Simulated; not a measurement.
# Ba_Sr (0) in a 54-atom cell of SrO (Fm-3m), part 2 of 2

Aim: the structure, spin and electronic states of Ba_Sr in SrO (Fm-3m) with charge 0. The model is a cell of 54 host atoms with 1 Sr taken out and 1 Ba put in.

Plane-wave PAW DFT, r2SCAN; relaxation and single points of a defect supercell.

So far: Starting point; Relaxing the atoms, r2SCAN.

### 3. Single point on the relaxed structure

Level of this step: plane-wave PAW DFT, r2SCAN; single point of a neutral defect supercell on the structure relaxed with r2SCAN; PAW set soft_1.

Defect states can disperse in a cell of this size, so the energy is taken again at a 2×2×2 shifted mesh, on the relaxed structure. This run also reports how far each state near the gap is spread.

The sampling is now a 2×2×2 shifted mesh.

The input, q0.point/input.yaml:

```yaml
crystal:
  checkpoint: "../q0.relax.run"
  host: checkpoint
basis:
  ecutwfc: 500
  xc_grid: 2
hamiltonian:
  xc: r2scan
  pseudopotentials: { kind: paw, paw: { folder: soft_1 } }
kpoints:
  mp_grid: { grid: [2, 2, 2], shift: [0.5, 0.5, 0.5] }
scf:
  occupations: { method: fermi_dirac, width: 0.01 }
  max_iter: 80
output:
  forces: true
  eigenvalues: true
  charged_corrections:
    epsilon: 3.86
    static_epsilon: 21.43
    defect_position: [0.5, 0.5, 0.5]
  eigenstates: { localisation: true }
  populations: true
  band_densities: [{ bands: [v1, v1] }, { bands: [c1, c1] }]
  write_density: true
  write_potential: true
  volumetric_format: npy
checkpoint:
  read: "../q0.relax.run"
  write: "../q0.point.run"
  compress: false
  write_wavefunctions: false
  write_every: 100000
```

On the command line:

```
$ dft run input.yaml --threads 4 --pin off --max-ram 15073MiB --backend cpu --events-out ev --progress --plain --runs-dir out
```

Numbers of over 12 decimals in the logs are rounded to 6 here.

Log:

```text
[...]
crystal.checkpoint: the structure is that of <dir>, a `relax` run, at its step 5: its result, under r2scan at a charge of 0 e; 54 atoms read, 0 with a starting moment; crystal.structure_sha256 for this input is
[...]
Crystal: 54 atoms, lattice volume = 927.516 Å³
Basis set: ecut = 500 eV, 23505 PW (Γ), exchange–correlation on 160×160×160 points (8 copies of the dense FFT grid, shifted against one another)
Bands: 270, of which v1, the nominal top of the filled ones, is band 216 counted from 1 (215 counted from 0)
Symmetry: 1 space group operations
[...]
k-points: 4 of 8 (time reversal used)
[...]
SCF iter   1: F=—  HF=-113839.709216 eV  |F-HF|=—  |Δ(HF+E_count)|=         —  Δρ=5.60e-4  dr2=3.10e-3  dr2_τ=1.64e-4  ethr=3.94e-7  ⟨swp⟩=9.5  Hψ=10531  notcnv=0  defer=42
eigensolver tolerance schedule calibrated: the retry pair's looser diagonalisation under-reported the residual by θ = 0.45 (0.12/decade); [...]
[...]
SCF iter   2: F=—  HF=-113839.708564 eV  |F-HF|=—  |Δ(HF+E_count)|=   6.52e-4  Δρ=2.72e-4  dr2=3.15e-4  dr2_τ=1.25e-4  ethr=3.94e-7  ⟨swp⟩=2.0  Hψ=1988  notcnv=0  defer=54
[...]
SCF iter   6: F=-113839.710246 eV  HF=-113839.710246 eV  |F-HF|=4.62e-8  |Δ(HF+E_count)|=   3.72e-8  Δρ=2.98e-6  dr2=6.57e-8  dr2_τ=1.02e-8  ethr=1.73e-11  ⟨swp⟩=21.0  Hψ=10590  notcnv=0
SCF 1 converged in 6 iterations: F = -113839.710246 eV  dr2 = 6.57e-8
[...]
SCF converged after 6 iterations
Free energy (F): -113839.710246 eV
[...]
Internal energy: -113839.710246 eV  (E = F + TS)
E sigma→0 (E₀):  -113839.710246 eV
Fermi energy:    9.595823 eV
[...]
--- Forces (eV/Å), atoms counted from 1 ---
  atom   1  Sr    -0.00023590    -0.00024822    -0.00074650
  atom   2  O      0.00022566     0.00057696    -0.00036223
  [... 24 atoms left out ...]
  atom  27  Ba     0.00031315     0.00129592     0.00065492
  [... 1 atom left out ...]
  atom  29  Sr    -0.00413813    -0.00033779    -0.00047617
  atom  30  O     -0.00025134    -0.00047307    -0.00414809
  [... 2 atoms left out ...]
  atom  33  Sr    -0.00172197     0.00103880    -0.00113294
  atom  34  O      0.00174427    -0.00480762    -0.00010313
  [... 1 atom left out ...]
  atom  36  O      0.00465292    -0.00281092    -0.00013877
  [... 8 atoms left out ...]
  atom  45  Sr     0.00013151     0.00035203    -0.00248728
  atom  46  O     -0.00396287    -0.00063363    -0.00031784
  [... 1 atom left out ...]
  atom  48  O     -0.00034727     0.00387132     0.00122839
  [... 3 atoms left out ...]
  atom  52  O      0.00024412    -0.00132814     0.00467640
  [... 2 atoms left out ...]
  max |Σ_I F_I| component: 7.94e-3 eV/Å
--- Band table (eV) ---
[...]
[... further k-points left out ...]
--- Löwdin populations: 54 sites ---
  site symbol       q [e]
     0     Sr      8.3327
     1      O      7.3814
  [... 24 atoms left out ...]
    26     Ba      8.2420
  [... 1 atom left out ...]
    28     Sr      8.3346
    29      O      7.3803
  [... 2 atoms left out ...]
    32     Sr      8.3346
    33      O      7.3804
  [... 1 atom left out ...]
    35      O      7.3803
  [... 8 atoms left out ...]
    44     Sr      8.3346
    45      O      7.3803
  [... 1 atom left out ...]
    47      O      7.3803
  [... 3 atoms left out ...]
    51      O      7.3803
  [... 2 atoms left out ...]
  spilling = 0.018275 (of n_electrons = 432.000000)
--- Band densities, each state counted as filled ---
  window                                       electrons  max residual (eV)  cut levels
  bands: [v1, v1]                               2.000000             2.5e-9           1
  bands: [c1, c1]                               2.000000             1.9e-4           0
```

Run time: 2.4 min. Hardware: 4 threads of Arm Neoverse V1, shared host; peak memory 5.7 GiB.

Under r2SCAN at a 2×2×2 shifted mesh the largest force component on this structure is 0.00 eV/Å.

States next to the filling edge at the first k-point, on the run's own zero (eigenstates.tsv). The participation number counts the atoms that a state is spread over, of 54; bands count from 0.

| spin | band | energy (eV) | occupation | participation | largest share on | share |
| --- | --- | --- | --- | --- | --- | --- |
| both | 210 | 7.445 | 2.00 | 26.2 | O16 | 0.05 |
| both | 211 | 7.521 | 2.00 | 25.9 | O26 | 0.05 |
| both | 212 | 7.522 | 2.00 | 25.9 | O10 | 0.05 |
| both | 213 | 7.579 | 2.00 | 10.3 | O2 | 0.15 |
| both | 214 | 7.600 | 2.00 | 7.8 | O36 | 0.21 |
| both | 215 | 7.600 | 2.00 | 7.8 | O48 | 0.18 |
| both | 216 | 11.811 | 0.00 | 46.7 | Ba27 | 0.05 |
| both | 217 | 11.851 | 0.00 | 46.6 | Ba27 | 0.05 |
| both | 218 | 11.851 | 0.00 | 46.6 | Ba27 | 0.05 |
| both | 219 | 12.332 | 0.00 | 47.1 | Ba27 | 0.05 |
| both | 220 | 12.332 | 0.00 | 46.9 | Ba27 | 0.04 |

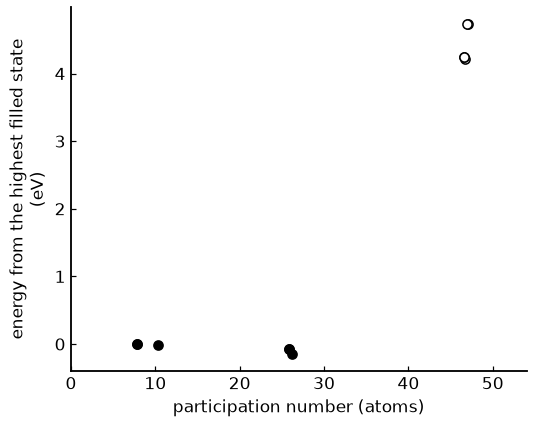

States next to the filling edge at the first k-point: energy against spread. Filled marks are occupied, open marks empty.

Under r2SCAN at the first k-point of a 2×2×2 shifted mesh, the highest filled state is spread over 8 of 54 atoms, and the lowest empty one, 4.21 eV above it, is spread over 47 of 54 atoms.

Löwdin populations of the atoms near the centre, and their excess over far atoms of the same element, which can also hold differences between inequivalent host sites (the log counts sites from 0):

| atom | distance from the centre (Å) | electrons | excess |
| --- | --- | --- | --- |
| Ba27 | 0.01 | 8.242 | - |
| O36 | 2.66 | 7.380 | 0.003 |
| O52 | 2.66 | 7.380 | 0.003 |
| O48 | 2.66 | 7.380 | 0.003 |
| O34 | 2.66 | 7.380 | 0.003 |
| O30 | 2.67 | 7.380 | 0.003 |
| O46 | 2.67 | 7.380 | 0.003 |
| Sr33 | 3.66 | 8.335 | 0.002 |

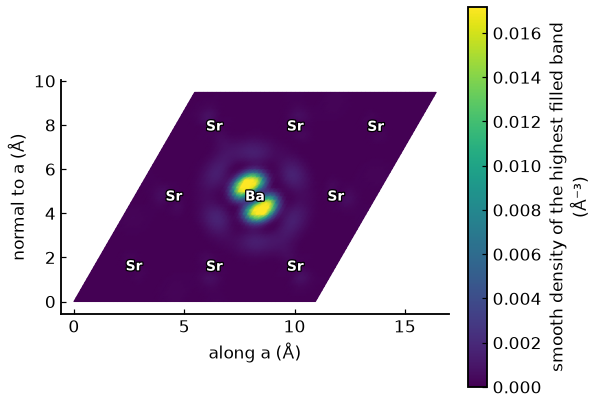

Smooth density of the highest filled band in the ac plane at fractional y = 0.500, through the centre, with atoms of Sr and Ba within 0.45 Å of it.

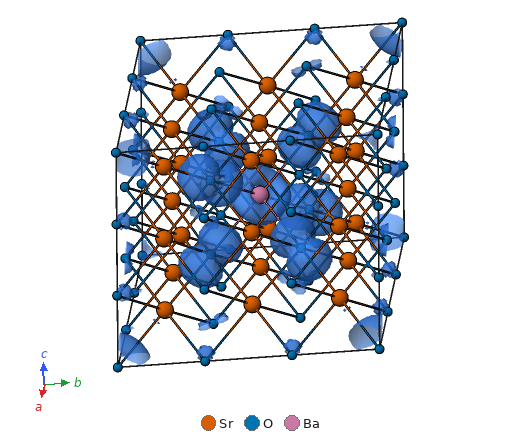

Surface of smooth density of the highest filled band = 0.012 Å⁻³, which holds about 70 % of the integral of its size. Bonds to atoms that aren't drawn are left out.

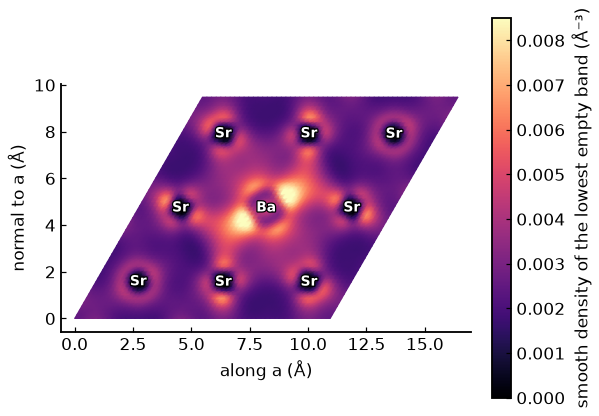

Smooth density of the lowest empty band in the ac plane at fractional y = 0.500, through the centre, with atoms of Sr and Ba within 0.45 Å of it.

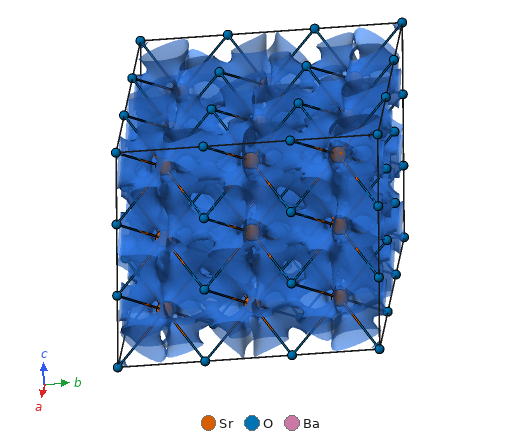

Surface of smooth density of the lowest empty band = 0.0022 Å⁻³, which holds about 70 % of the integral of its size. Bonds to atoms that aren't drawn are left out.

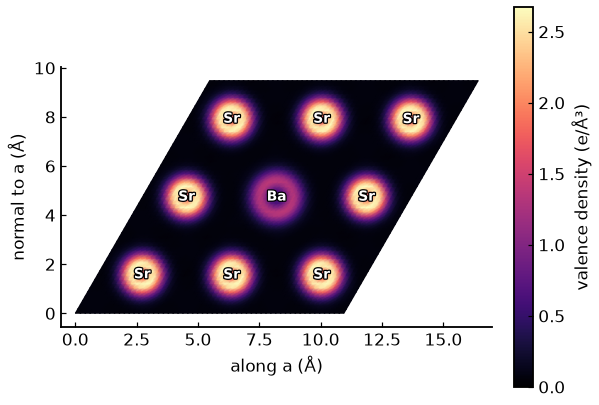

Valence density in the ac plane at fractional y = 0.500, through the centre, with atoms of Sr and Ba within 0.45 Å of it. It is the smooth field of the valence electrons, not physical close to the nuclei.

From the caveats of place-levels on the r2SCAN run of this state at a 2×2×2 shifted mesh, each cut to its opening words:

- charge 0: its alignment with the host at atomic sites is doubtful: the cell is too small to show whether the defect's potential has decayed: take a larger one

### 4. Results

| Property | Result |
| --- | --- |
| charge | 0 |
| total moment | none, the run has no spin polarisation |
| energy gained in the first finished relaxation of this state as set up | 0.67 eV, from the randomly displaced start |
| largest displacement from the ideal sites | 0.08 Å |
| neighbours of Ba27 | O 2.66, O 2.66, O 2.66, O 2.66, O 2.66, O 2.66 Å |
| move of Ba27 off its site | 0.00 Å |
| highest filled state at the first k-point | spread over 8 of 54 atoms |
| lowest empty state at the first k-point | 4.21 eV above it, spread over 47 of 54 atoms |

At charge 0 the cell relaxes by 0.67 eV from its start (a figure that depends in part on that start) in its first finished relaxation; after the last one (r2SCAN) atoms stand up to 0.08 Å from the ideal sites; at the first k-point the highest filled state is spread over 8 of 54 atoms and the lowest empty one lies 4.21 eV above it. place-levels (r2SCAN) holds charge 0 at 0 μB, and puts (+1/0) at 0.00 eV (with band filling) and (0/−1) at 3.84 eV (with band filling) above the valence top, with a gap of 3.80 eV. The energy fell by 0.669 eV from the randomly displaced start; against the sites as typed, O46 ends farthest off, by 0.08 Å, once the mean shift is taken out. What this leaves open: r2SCAN makes the gap too small and tends to spread out bound carriers; spin–orbit coupling, which can matter with heavy atoms, is left out.

[Logs are printed without paths, hosts, clocks, repeated set-up lines and the standing remarks that a program may print on its own settings, such as how far it seeks lower states.]

[Hosts, paths, dates, database ids (printed as entryN), source tags and the programs' standing remarks are cut or masked in the printed files.]

[A defect's name tells the site on which it was built; relaxed atoms can leave that site.]

[For some hosts the program warned that the k-mesh of the response run may be too coarse for force constants and the static dielectric constant; such warnings are not shown here.]
